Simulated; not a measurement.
Input file:

```
crystal:
  lattice:
    - [-1.6084236831, 1.6084236831, -3.9365100066]
    - [-3.2168473663, 0.0, 0.0]
    - [-1.6084236831, 11.2589657819, 3.9365100066]
  atoms:
    - { symbol: Si, position: [0.4135765058, 0.2513243546, 0.0837747849] }
    - { symbol: Si, position: [0.6635765058, 0.0013243546, 0.3337747849] }
    - { symbol: Si, position: [0.9135765058, 0.7513243546, 0.5837747849] }
    - { symbol: Si, position: [0.1635765058, 0.5013243546, 0.8337747849] }
    - { symbol: Si, position: [0.8364234942, 0.4986756454, 0.1662252151] }
    - { symbol: Si, position: [0.0864234942, 0.2486756454, 0.4162252151] }
    - { symbol: Si, position: [0.3364234942, 0.9986756454, 0.6662252151] }
    - { symbol: Si, position: [0.5864234942, 0.7486756454, 0.9162252151] }
    - { symbol: Mo, position: [0.25, 0.75, 0.25] }
    - { symbol: Mo, position: [0.5, 0.5, 0.5] }
    - { symbol: Mo, position: [0.75, 0.25, 0.75] }
    - { symbol: Mo, position: [0.0, 0.0, 0.0] }
basis:
  ecutwfc: 420
kpoints:
  mp_grid: { grid: [11, 16, 4] }
hamiltonian:
  xc: pbe
scf:
  occupations: { method: gaussian, width: 0.15 }
output:
  forces: true
  stress: true
  eigenvalues: true
  write_density: true
  write_potential: true
  elf: true
  volumetric_format: npy
```

Run with:

```sh
dft run input.yaml --threads 2 --pin off --max-ram 5120MiB --backend cpu --events-out ev --progress --plain --runs-dir out
```

Space group I4/mmm; computed without spin polarisation.

The calculation used DFT PBE, scalar-relativistic, plane waves, PAW.

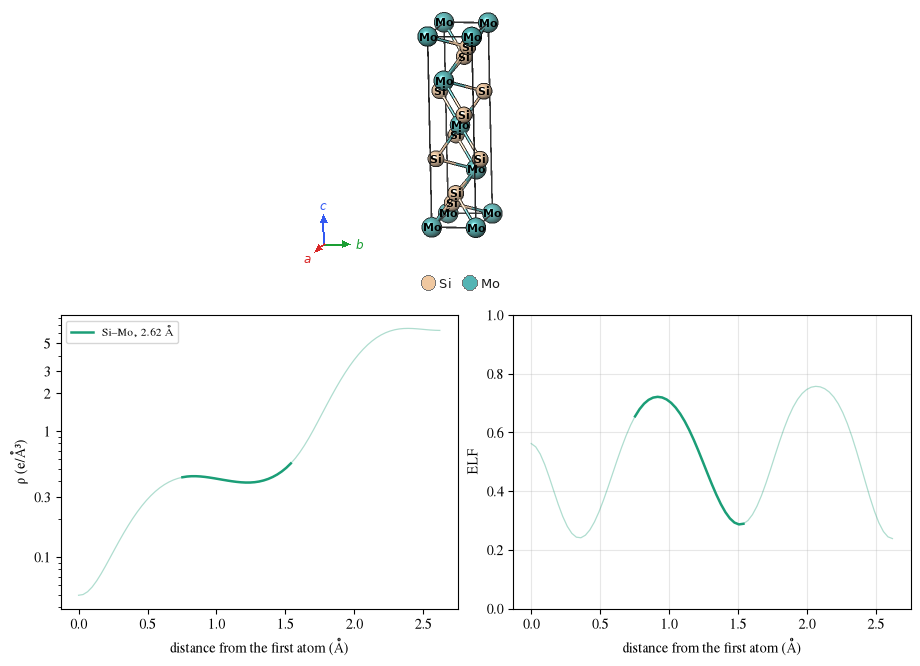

Si₂Mo. Valence pseudo-density and electron localisation function along straight lines between neighbouring atoms. Thin, pale parts lie inside the atomic spheres. The structure is drawn too.

The density is the valence pseudo-density of a PAW calculation; it isn't the true density close to the nuclei.

What can be read from the curves?

Answer. Si–Mo (2.62 Å): the density is about 0.4 e/Å³ at the midpoint; the ELF peaks at about 0.70 in the valence shell of Si, 0.9 Å from its nucleus, and is about 0.40 at the midpoint.

Time and hardware: the PBE single point behind this (12 atoms in its input) took 77 s of wall time on 2 threads of virtual AMD Turin (Zen 5), with a peak memory of 2 GiB. The host was shared with other jobs. The program was a development build.
